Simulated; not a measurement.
# The crystal structure of SrAl₂S₄

SrAl₂S₄ (space group Cccm, No. 66), a = 5.971 Å, b = 10.612 Å and c = 10.647 Å. Cell and atoms were relaxed with PBE.

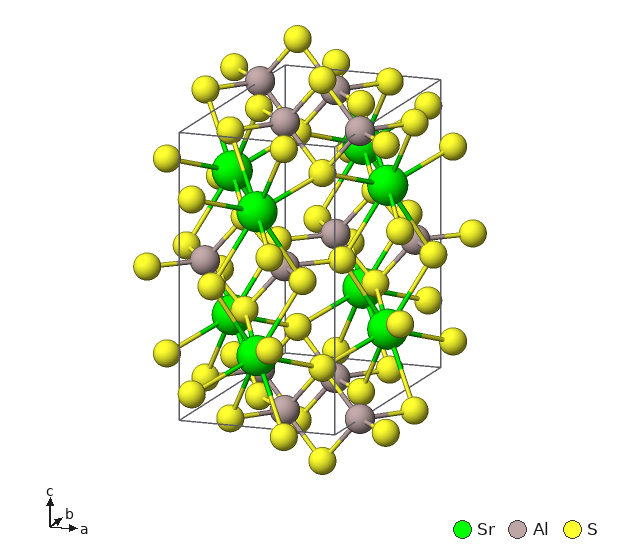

The frame is the conventional cell. Atoms beyond the cell are drawn where they complete the neighbours of those inside.

Around each Sr lie eight S, at the corners of a square antiprism, 3.15–3.19 Å away. Each Al has four S neighbours, 2.26–2.30 Å away. The SrS₈ square antiprisms share edges and corners with one another. Each S is bound to two Al and two Sr. The bonds link all atoms into one three-dimensional net.

With 4 formula units in a cell of 674.6 Å³ the density is 2.66 g/cm³. Whether SrAl₂S₄ takes this structure at room conditions isn't tested here.

Run time: 89 s on 1 thread of Intel Xeon Platinum 8259CL at 2.50GHz (Skylake/Cascade Lake), shared host (cell relaxation, PBE, SrAl2S4, 14 atoms, k-mesh 5×5×3, cutoff 420 eV).
